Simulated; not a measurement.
# WS2: interstitial F, part 3 of 4

What does interstitial F do to the electrons of WS2 (P3m1 host)? The defect is relaxed in a supercell and its densities are compared with the perfect crystal's.

DFT PBE, scalar-relativistic, plane waves, PAW. The steps go on from the part before.

**4. The neutral defect**

Contents of input.yaml:

```yaml
crystal:
  lattice:
    - [-3.182954, -5.513038, 0.0]
    - [3.182954, -5.513038, 0.0]
    - [-1.591477, -2.756519, 28.532218]
  atoms:
    - { symbol: W, position: [0.8345178645, 0.6702961104, 0.6606561473] }
    - { symbol: W, position: [0.334529324, 0.6702981241, 0.6606558553] }
    - { symbol: W, position: [0.8345274008, 0.1702902858, 0.6606560355] }
    - { symbol: W, position: [0.3345299597, 0.1702864619, 0.6606525139] }
    - { symbol: W, position: [0.8717368575, 0.3344951782, 0.92198068] }
    - { symbol: W, position: [0.3717374729, 0.33449505, 0.9219806781] }
    - { symbol: W, position: [0.8717372743, 0.834494739, 0.9219806438] }
    - { symbol: W, position: [0.371737635, 0.8344943824, 0.9219806553] }
    - { symbol: W, position: [0.6292321883, 0.3366049372, 0.4005895491] }
    - { symbol: W, position: [0.1334382276, 0.3366409076, 0.400588024] }
    - { symbol: W, position: [0.6293376356, 0.8405535411, 0.4006043344] }
    - { symbol: W, position: [0.1309768382, 0.8373534061, 0.4005684802] }
    - { symbol: S, position: [0.6775600265, 0.6678277874, 0.9770023062] }
    - { symbol: S, position: [0.1775599665, 0.6678278828, 0.9770022943] }
    - { symbol: S, position: [0.6775600042, 0.1678279185, 0.9770023318] }
    - { symbol: S, position: [0.1775599205, 0.1678279523, 0.977002201] }
    - { symbol: S, position: [0.9362213047, 0.6710853374, 0.4555500476] }
    - { symbol: S, position: [0.4370012226, 0.6710862403, 0.4555557751] }
    - { symbol: S, position: [0.9370523421, 0.1702416887, 0.4555257945] }
    - { symbol: S, position: [0.4356158452, 0.1718638154, 0.4567820468] }
    - { symbol: S, position: [0.9736870137, 0.336953884, 0.715681903] }
    - { symbol: S, position: [0.4736775457, 0.3369540134, 0.7156813276] }
    - { symbol: S, position: [0.9736780262, 0.8369621062, 0.7156829547] }
    - { symbol: S, position: [0.4736728382, 0.8369685375, 0.7156845814] }
    - { symbol: S, position: [0.7325799657, 0.6678282991, 0.8669613284] }
    - { symbol: S, position: [0.2325804468, 0.6678284169, 0.8669613466] }
    - { symbol: S, position: [0.7325802304, 0.1678284717, 0.8669613656] }
    - { symbol: S, position: [0.2325801971, 0.16782808, 0.8669614471] }
    - { symbol: S, position: [0.9921204088, 0.6703698389, 0.3455495193], spin: 0.2 }
    - { symbol: S, position: [0.4918260146, 0.670372108, 0.3455433891], spin: 0.2 }
    - { symbol: S, position: [0.9919734531, 0.1704132821, 0.3454805701] }
    - { symbol: S, position: [0.4897324991, 0.1731927418, 0.3472268682], spin: 0.07 }
    - { symbol: S, position: [0.5287053327, 0.3369600005, 0.6056390571] }
    - { symbol: S, position: [0.0286969917, 0.3369578164, 0.6056389092] }
    - { symbol: S, position: [0.5286992818, 0.8369617999, 0.6056367108] }
    - { symbol: S, position: [0.0286994189, 0.8369641938, 0.6056404084] }
    - { symbol: F, position: [0.4942848331, 0.2272805857, 0.284219467], spin: 0.13 }
magnetization:
  spin_polarized: true
basis:
  ecutwfc: 420
  fft_grid_basis: typed
kpoints:
  mp_grid: { grid: [2, 2, 2] }
hamiltonian:
  xc: pbe
  pseudopotentials: { kind: paw }
scf:
  occupations: { method: gaussian, width: 0.05 }
output:
  forces: true
  stress: false
  eigenvalues: true
  bader: true
  write_density: true
  volumetric_format: npy
  populations: true
```

The run is started by

```console
> dft run input.yaml --threads 4 --pin off --max-ram 10240MiB --backend cpu --events-out ev --progress --plain --runs-dir out
```

Standard output:

```text
Warning: RAYON_NUM_THREADS=4 ignored (pool sized by the plan → 4); use --threads N
Engine: dft, x86_64-unknown-linux-gnu
Pseudopotentials: kind: paw
Pseudopotential: W, paw, valence charge 14, recommended cutoff 420 eV (normal), W.paw
Pseudopotential: S, paw, valence charge 6, recommended cutoff 420 eV (normal), S.paw
Pseudopotential: F, paw, valence charge 7, recommended cutoff 420 eV (normal), F.paw
Functional definition: PBE
  parameter kappa = 0.804
  parameter beta = 0.06672455060314922
  exchange = pbe_x(kappa = kappa, mu = beta*pi^2/3)
  correlation = pbe_c(beta = beta)
Crystal: 37 atoms, lattice volume = 1001.352 Å³
Basis set: ecut = 420 eV, 19635 PW (Γ), exchange–correlation on 90×90×384 points (8 copies of the dense FFT grid, shifted against one another)
Bands: 197, of which v1, the nominal top of the filled ones, is band 160 counted from 1 (159 counted from 0)
Symmetry: 1 space group operations
Space group: P1 (ITA 1), of the structure as read, at distance tolerance 1.0e-4 Å
Magnetic group: BNS 1.1 (UNI 1), of the structure as read, at distance tolerance 1.0e-4 Å
k-points: 8
Non-local potential: W, projectors of the file, l = 0: 3, l = 1: 2, l = 2: 2, l = 3: 1
Non-local potential: S, projectors of the file, l = 0: 2, l = 1: 2, l = 2: 2
Non-local potential: F, projectors of the file, l = 0: 2, l = 1: 2, l = 2: 1
PAW form: soft (Blöchl's): semilocal exchange-correlation on the pseudo side does not see the compensation charge
PAW one-centre angular grid: W, 590 points (default); XC on 64 Gauss nodes
PAW one-centre angular grid: S, 110 points (default); XC on 64 Gauss nodes
PAW one-centre angular grid: F, 110 points (default); XC on 64 Gauss nodes
Starting moments: Σ|m| = 0.6 μB on 4 of 37 sites
Initial wavefunctions: pseudopotential atomic-orbital guess
Functional: x = pbe(κ = 0.804, μ = 0.2195149727645171), c = pbe(β = 0.06672455060314922)
SCF iter   1: F=—  HF=-147106.342599 eV  |F-HF|=—  |Δ(HF+E_count)|=         —  Δρ=2.01e-2 (↑1.94e-2 ↓2.01e-2)  dr2=1.69e1  dr2_m=3.05e-2  M=0.456 μB ∫|m|=0.468 μB  β_m=0.30  ethr=3.10e-3  ⟨swp⟩=7.2  Hψ=14093  notcnv=0
Mixer restart at iter 1: flushing history
preconditioner: auto → Resta (q_TF=auto, 2.255 Å⁻¹)  ε∞=5.1  [insulator: Δε(μ)=0.081 eV  Ē_g=8.616 eV  σ=0.050 eV  W_gap=0.75  n_scr=184 (ndim 8)  ℏωp=17.4 eV  f_vac=0.319  D(μ)=5.55/eV (n_scr^D=8)  ε∞_Penn≈5.1  vacuum switching on, ρ_ref=5.4e-3 e/Å³]
spin=Collinear: Resta preconditioning applied to the charge; magnetization (m = ρ↑ − ρ↓) channel mixes plain (no charge-response kernel on spin).
SCF iter   2: F=—  HF=-147104.570429 eV  |F-HF|=—  |Δ(HF+E_count)|=    1.77e0  Δρ=1.29e-2 (↑1.23e-2 ↓1.29e-2)  dr2=6.94e0  dr2_m=1.98e-2  M=0.491 μB ∫|m|=0.508 μB  β_m=0.51  ethr=3.10e-3  ⟨swp⟩=2.0  Hψ=5362  notcnv=0  defer=354
SCF iter   3: F=—  HF=-147103.964097 eV  |F-HF|=—  |Δ(HF+E_count)|=   6.06e-1  Δρ=4.47e-3 (↑4.28e-3 ↓4.47e-3)  dr2=7.08e-1  dr2_m=2.87e-3  M=0.500 μB ∫|m|=0.533 μB  β_m=0.59  ethr=2.18e-3  ⟨swp⟩=2.0  Hψ=5157  notcnv=0  defer=354
SCF iter   4: F=—  HF=-147103.954387 eV  |F-HF|=—  |Δ(HF+E_count)|=   9.71e-3  Δρ=1.15e-3 (↑1.14e-3 ↓1.15e-3)  dr2=8.04e-2  dr2_m=1.75e-4  M=0.500 μB ∫|m|=0.543 μB  β_m=0.74  ethr=2.22e-4  ⟨swp⟩=3.0  Hψ=5288  notcnv=0  defer=456
SCF iter   5: F=—  HF=-147103.960755 eV  |F-HF|=—  |Δ(HF+E_count)|=   6.37e-3  Δρ=5.72e-4 (↑5.26e-4 ↓5.72e-4)  dr2=3.45e-2  dr2_m=2.24e-5  M=0.500 μB ∫|m|=0.548 μB  β_m=0.70  ethr=2.52e-5  ⟨swp⟩=2.0  Hψ=4928  notcnv=0  defer=452
SCF iter   6: F=—  HF=-147103.962373 eV  |F-HF|=—  |Δ(HF+E_count)|=   1.62e-3  Δρ=2.28e-4 (↑2.28e-4 ↓2.27e-4)  dr2=3.89e-3  dr2_m=9.08e-6  M=0.500 μB ∫|m|=0.549 μB  β_m=0.85  ethr=1.08e-5  ⟨swp⟩=2.0  Hψ=4966  notcnv=0  defer=448
SCF iter   7: F=—  HF=-147103.963536 eV  |F-HF|=—  |Δ(HF+E_count)|=   1.16e-3  Δρ=1.93e-4 (↑1.92e-4 ↓1.93e-4)  dr2=2.92e-3  dr2_m=4.68e-7  M=0.499 μB ∫|m|=0.549 μB  β_m=0.70  ethr=1.22e-6  ⟨swp⟩=2.9  Hψ=5214  notcnv=0  defer=452
SCF iter   8: F=—  HF=-147103.963280 eV  |F-HF|=—  |Δ(HF+E_count)|=   2.57e-4  Δρ=5.09e-5 (↑4.88e-5 ↓5.09e-5)  dr2=1.80e-4  dr2_m=9.18e-7  M=0.499 μB ∫|m|=0.548 μB  β_m=0.75  ethr=9.15e-7  ⟨swp⟩=2.0  Hψ=5264  notcnv=0  defer=452
SCF iter   9: F=—  HF=-147103.963320 eV  |F-HF|=—  |Δ(HF+E_count)|=   4.03e-5  Δρ=2.41e-5 (↑2.41e-5 ↓2.12e-5)  dr2=3.76e-5  dr2_m=1.39e-7  M=0.499 μB ∫|m|=0.548 μB  β_m=0.73  ethr=5.65e-8  ⟨swp⟩=2.1  Hψ=4942  notcnv=0  defer=452
SCF iter  10: F=—  HF=-147103.963310 eV  |F-HF|=—  |Δ(HF+E_count)|=   1.02e-5  Δρ=1.86e-5 (↑1.34e-5 ↓1.86e-5)  dr2=1.13e-5  dr2_m=1.12e-7  M=0.499 μB ∫|m|=0.548 μB  β_m=0.68  ethr=1.18e-8  ⟨swp⟩=3.0  Hψ=5274  notcnv=0  defer=452
SCF iter  11: F=—  HF=-147103.963312 eV  |F-HF|=—  |Δ(HF+E_count)|=   2.27e-6  Δρ=4.10e-6 (↑3.63e-6 ↓4.10e-6)  dr2=1.06e-6  dr2_m=1.13e-8  M=0.499 μB ∫|m|=0.548 μB  β_m=0.77  ethr=3.54e-9  ⟨swp⟩=3.0  Hψ=5554  notcnv=0  defer=452
SCF iter  12: F=—  HF=-147103.963312 eV  |F-HF|=—  |Δ(HF+E_count)|=   3.39e-7  Δρ=2.26e-6 (↑2.26e-6 ↓2.04e-6)  dr2=4.80e-7  dr2_m=5.57e-10  M=0.499 μB ∫|m|=0.548 μB  β_m=0.68  ethr=3.32e-10  ⟨swp⟩=2.2  Hψ=4944  notcnv=0  defer=452
SCF iter  13: F=—  HF=-147103.963312 eV  |F-HF|=—  |Δ(HF+E_count)|=   1.88e-8  Δρ=1.26e-6 (↑8.84e-7 ↓1.26e-6)  dr2=6.75e-8  dr2_m=5.84e-10  M=0.499 μB ∫|m|=0.548 μB  β_m=0.78  ethr=3.13e-11  ⟨swp⟩=11.5  Hψ=15938  notcnv=0
SCF iter  14: F=-147103.963312 eV  HF=-147103.963312 eV  |F-HF|=3.48e-8  |Δ(HF+E_count)|=   7.80e-9  Δρ=5.24e-7 (↑4.88e-7 ↓5.24e-7)  dr2=4.06e-8  dr2_m=4.10e-11  M=0.499 μB ∫|m|=0.548 μB  ethr=2.12e-11  ⟨swp⟩=4.0  Hψ=8900  notcnv=0
SCF 1 converged in 14 iterations: F = -147103.963312 eV  dr2 = 4.06e-8
SCF converged after 14 iterations
Magnetization: 0.4988 μB (159.7494 up, 159.2506 down)
Absolute magnetization: 0.5498 μB (∫|ρ↑−ρ↓|, with the PAW one-centre terms)
Spin contamination: 0.0032 ħ² per cell (⟨S²⟩ above its minimum at these occupations)
Per-site moments (μB) at R_I (Å): [(-1.5004856002325223e-7, 0.9969588616996297), (-1.0535204457693835e-7, 0.9969494747395465), (1.738265084323637e-5, 0.9969309035609575), (2.498085311416495e-5, 0.9969297762769238), (1.3032540156844715e-6, 0.9969710162726529), (1.2961816651719143e-6, 0.9969711963484165), (1.2443058547218247e-6, 0.9969717421947566), (1.21558435087362e-6, 0.9969705559912578), (0.01598294268540185, 0.9778912882535106), (0.015981976044656676, 0.9779151939827931), (0.02699148710950062, 0.9833151889435248), (0.011570458934014696, 0.9957281078544544), (1.4468704510789337e-7, 0.9969880329432766), (1.4443661842984405e-7, 0.9969883431206616), (1.0561431290794968e-7, 0.9969893971813775), (1.756058168003849e-7, 0.9969890786814936), (0.0005053684928096217, 0.997029043826707), (0.0005052680903280276, 0.9970471976814745), (0.0014203043554764808, 0.9957281078544544), (0.022134202624331654, 1.0007414808475161), (1.1529873397121574e-5, 0.997026567005281), (1.1530219583140463e-5, 0.9970240117566209), (-1.3973190137733923e-6, 0.9970208388045517), (4.368721640430436e-6, 0.9970348416032199), (2.0897450110632092e-7, 0.9969705559912578), (2.095757115347039e-7, 0.9969706567022313), (1.2697180197350706e-7, 0.9969710162726529), (3.285196818409697e-7, 0.9969714301864646), (0.011679749879537012, 0.9969971508660543), (0.01168251680465615, 0.9970218140491868), (0.01698747856678127, 0.9970236739643001), (0.06923367547156213, 0.7517000754734587), (5.285984673942861e-5, 0.9969421345750396), (5.2885964862348485e-5, 0.996939096385565), (4.6576814081347997e-5, 0.9969297762769238), (-1.357939934720518e-6, 0.9969309035609575), (0.13020001594712763, 0.7517000754734587)]
Free energy (F): -147103.963312 eV
Harris-Foulkes:  -147103.963312 eV  (|F-HF|=3.48e-8)
Internal energy: -147103.960847 eV  (E = F + TS)
E sigma→0 (E₀):  -147103.962080 eV
Entropy (-TS):   -0.002465 eV (-0.067 meV/atom)
Fermi energy:    5.268379 eV
--- Per-component energies (eV) ---
  E_band       = -4175.464436
  E_kinetic    = 8187.879355
  E_local      = -100188.972414  (includes V_loc(G=0)·N_el)
  E_nonlocal   = 761.314155
  E_hartree    = 46912.429717
  E_xc         = -5619.876397
  E_vxc        = -5074.769353  (∫ρ·V_xc dr)
  E_paw        = -117356.727081  (= ΣΔE_a)
  E_vpaw       = -1685.779037  (= ΣTr[D̂ρ^β])
  E_aug_tail   = 0.001314  (compensation charges beyond the density's cutoff)
  E_ewald      = 20199.990504
  E_smearing   = -0.002465  (= −TS)
  E_closure    = 0.000000  (closes the sum)
  Σ components = -147103.963312   (vs F -147103.963312, Δ=0.00e0)
--- Forces (eV/Å), atoms counted from 1 ---
  atom   1  W     -0.00077412    -0.00005328     0.00017029
  atom   2  W     -0.00055244     0.00085752     0.00046604
  atom   3  W      0.00066306    -0.00034711     0.00069335
  atom   4  W      0.00070575    -0.00047105     0.00045745
  atom   5  W     -0.00004847     0.00002382    -0.00069788
  atom   6  W     -0.00002935     0.00002151    -0.00069835
  atom   7  W      0.00004881    -0.00004569    -0.00069435
  atom   8  W      0.00006613    -0.00002104    -0.00066424
  atom   9  W     -0.00653447    -0.00788588     0.00486187
  atom  10  W     -0.00117045     0.01493631     0.00525538
  atom  11  W      0.00400430    -0.00424600     0.00557943
  atom  12  W     -0.00628374     0.00374578     0.00105145
  atom  13  S      0.00001385    -0.00001226    -0.00099959
  atom  14  S      0.00001167    -0.00000176    -0.00100308
  atom  15  S      0.00001222    -0.00000034    -0.00100536
  atom  16  S      0.00000977    -0.00001203    -0.00098817
  atom  17  S     -0.00108971    -0.00465008    -0.00016652
  atom  18  S      0.00234441     0.00411737    -0.00257193
  atom  19  S      0.00132531    -0.00167002    -0.00346685
  atom  20  S     -0.00284247     0.00223996    -0.00632426
  atom  21  S      0.00023235    -0.00003818    -0.00143520
  atom  22  S      0.00018625    -0.00019629    -0.00128434
  atom  23  S     -0.00028742     0.00021029    -0.00169662
  atom  24  S     -0.00023662     0.00006804    -0.00225368
  atom  25  S     -0.00000641    -0.00001899     0.00214195
  atom  26  S      0.00000520     0.00001840     0.00214261
  atom  27  S      0.00000860     0.00000335     0.00212873
  atom  28  S      0.00002166    -0.00002221     0.00213749
  atom  29  S      0.00518724    -0.00499453    -0.00178018
  atom  30  S      0.00561607    -0.00068652     0.00116472
  atom  31  S     -0.00041096    -0.00162499     0.00270171
  atom  32  S     -0.00718714     0.00465106     0.00083254
  atom  33  S      0.00026817    -0.00010573     0.00095859
  atom  34  S      0.00038249    -0.00025650     0.00101701
  atom  35  S     -0.00035900    -0.00001782     0.00163199
  atom  36  S     -0.00027613     0.00038453     0.00109262
  atom  37  F      0.00697420    -0.00389857    -0.00877386
  max |Σ_I F_I| component: 1.92e-5 eV/Å
--- Band table (eV; the first three rows and the last of 16) ---
  k-point 0 ↑: bands = ["-69.2245", "-69.2121", "-69.2028", "-69.1977", "-68.9907", "-68.9740", "-68.9740", "-68.9739", "-68.7869", "-68.7701", "-68.7701", "-68.7701", "-33.6932", "-33.6737", "-33.6730", "-33.5187", "-33.4713", "-33.4702", "-33.4469", "-33.4469", "-33.4469", "-33.4296", "-33.4246", "-33.4190", "-33.4161", "-33.3480", "-33.3395", "-33.2674", "-33.2430", "-33.2430", "-33.2430", "-33.2059", "-33.2058", "-33.2058", "-33.1940", "-33.1940", "-33.1940", "-33.1156", "-33.1156", "-33.0636", "-33.0021", "-33.0021", "-33.0021", "-32.9901", "-32.9901", "-32.9901", "-32.9116", "-32.9116", "-17.8975", "-10.0845", "-9.8020", "-9.5975", "-8.5505", "-8.1781", "-8.1685", "-7.9674", "-7.8912", "-7.8892", "-7.7177", "-7.6909", "-7.6908", "-7.6908", "-7.6193", "-7.6162", "-7.4866", "-7.4866", "-7.4866", "-7.4303", "-7.4302", "-7.4301", "-7.2258", "-7.2258", "-7.2257", "-2.2416", "-1.8755", "-1.8687", "-1.6740", "-1.5161", "-1.5161", "-1.5159", "-1.3913", "-1.3114", "-1.3114", "-1.3114", "-1.1719", "-0.9671", "-0.5794", "-0.5652", "-0.2706", "-0.1792", "-0.1791", "-0.1775", "0.0262", "0.0263", "0.0263", "0.2959", "0.3295", "0.5416", "0.5439", "0.5440", "0.7501", "0.7501", "0.7502", "1.0228", "1.0874", "1.0970", "1.3451", "1.5504", "1.5504", "1.5505", "1.6292", "1.6771", "1.7545", "1.7545", "1.7545", "1.8861", "1.8899", "2.1087", "2.1088", "2.3127", "2.3127", "2.6037", "2.6840", "2.7272", "2.8173", "2.8175", "2.8179", "2.8336", "3.0240", "3.0240", "3.0241", "3.0769", "3.0850", "3.1102", "3.3365", "3.3365", "3.3524", "3.4433", "3.4714", "3.4826", "3.5405", "3.5405", "3.6800", "3.6801", "3.6801", "3.8129", "3.8140", "3.8844", "3.8844", "3.8844", "4.0317", "4.0318", "4.0319", "4.2372", "4.2372", "4.2372", "4.4277", "4.9050", "5.1685", "5.8829", "7.5377", "7.5572", "7.5792", "7.5953", "7.6047", "7.7358", "7.7514", "7.8111", "7.8112", "7.8112", "7.8368", "7.8368", "7.9866", "7.9867", "8.0152", "8.0152", "8.0152", "8.0306", "8.0320", "8.0411", "8.0411", "8.0455", "8.1914", "8.1914", "8.2546", "8.2547", "8.2548", "8.4606", "8.4606", "8.4606", "8.7352", "8.7662", "8.8835", "8.9827", "8.9860", "9.0262", "9.2058"]
[... 3 lines left out ...]
--- Löwdin populations: 37 sites ---
  site symbol       q [e]    m [muB]
     0      W     13.5291     0.0000
     1      W     13.5291     0.0000
     2      W     13.5291     0.0000
     3      W     13.5291     0.0000
     4      W     13.5290     0.0000
     5      W     13.5290     0.0000
     6      W     13.5289     0.0000
     7      W     13.5289     0.0000
     8      W     13.5470     0.0234
     9      W     13.5470     0.0234
    10      W     13.5519     0.0362
    11      W     13.5265     0.0193
    12      S      6.1116     0.0000
    13      S      6.1116     0.0000
    14      S      6.1115     0.0000
    15      S      6.1116     0.0000
    16      S      6.1130    -0.0004
    17      S      6.1130    -0.0004
    18      S      6.1184     0.0011
    19      S      6.1152     0.0325
    20      S      6.1124     0.0000
    21      S      6.1124     0.0000
    22      S      6.1124    -0.0000
    23      S      6.1124     0.0000
    24      S      6.1202     0.0000
    25      S      6.1202     0.0000
    26      S      6.1202     0.0000
    27      S      6.1202     0.0000
    28      S      6.0965     0.0175
    29      S      6.0966     0.0175
    30      S      6.1007     0.0210
    31      S      5.5974     0.1540
    32      S      6.1200     0.0000
    33      S      6.1200     0.0000
    34      S      6.1201     0.0000
    35      S      6.1202    -0.0000
    36      F      7.4310     0.1396
  spilling = 0.009269 (of n_electrons = 319.000000)
--- Bader charges: 37 sites ---
  site symbol  charge [e]  shift [e]    m [muB]
     0      W      1.3744     0.0048     0.0000
     1      W      1.3744     0.0048     0.0000
     2      W      1.3745     0.0048     0.0000
     3      W      1.3744     0.0048     0.0000
     4      W      1.3746     0.0048     0.0000
     5      W      1.3746     0.0048     0.0000
     6      W      1.3746     0.0048     0.0000
     7      W      1.3746     0.0048     0.0000
     8      W      1.3678     0.0047     0.0253
     9      W      1.3678     0.0047     0.0253
    10      W      1.3555     0.0047     0.0397
    11      W      1.3839     0.0048     0.0177
    12      S     -0.6832     0.0024     0.0000
    13      S     -0.6832     0.0024     0.0000
    14      S     -0.6831     0.0024     0.0000
    15      S     -0.6832     0.0024     0.0000
    16      S     -0.6815     0.0023     0.0029
    17      S     -0.6815     0.0023     0.0029
    18      S     -0.6858     0.0023     0.0057
    19      S     -0.6711     0.0022     0.0363
    20      S     -0.6836     0.0024     0.0000
    21      S     -0.6836     0.0024     0.0000
    22      S     -0.6837     0.0024     0.0000
    23      S     -0.6836     0.0024     0.0000
    24      S     -0.6908     0.0024     0.0000
    25      S     -0.6908     0.0024     0.0000
    26      S     -0.6908     0.0024     0.0000
    27      S     -0.6908     0.0024     0.0000
    28      S     -0.6611     0.0023     0.0169
    29      S     -0.6611     0.0023     0.0169
    30      S     -0.6602     0.0023     0.0219
    31      S     -0.2533     0.0030     0.1449
    32      S     -0.6907     0.0024     0.0002
    33      S     -0.6907     0.0024     0.0002
    34      S     -0.6908     0.0024     0.0002
    35      S     -0.6908     0.0024     0.0000
    36      F     -0.5224     0.0001     0.1417
  estimated error of the sums over rays = 3.8e-4 e
```

Run time: 1.8 min. Hardware: 4 threads of AMD EPYC 9R45 (Zen 5), shared host; peak memory 5.3 GiB.

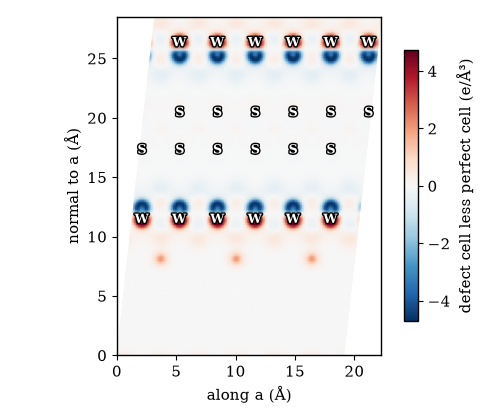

Density of the defect cell less that of the perfect one in a lattice plane of the grid's cell (edges 6.37 and 28.71 Å, at 0.334 of the third edge), which holds W and S; moved atoms show as pairs of gain and loss.

(Continued in part 4 of 4.)
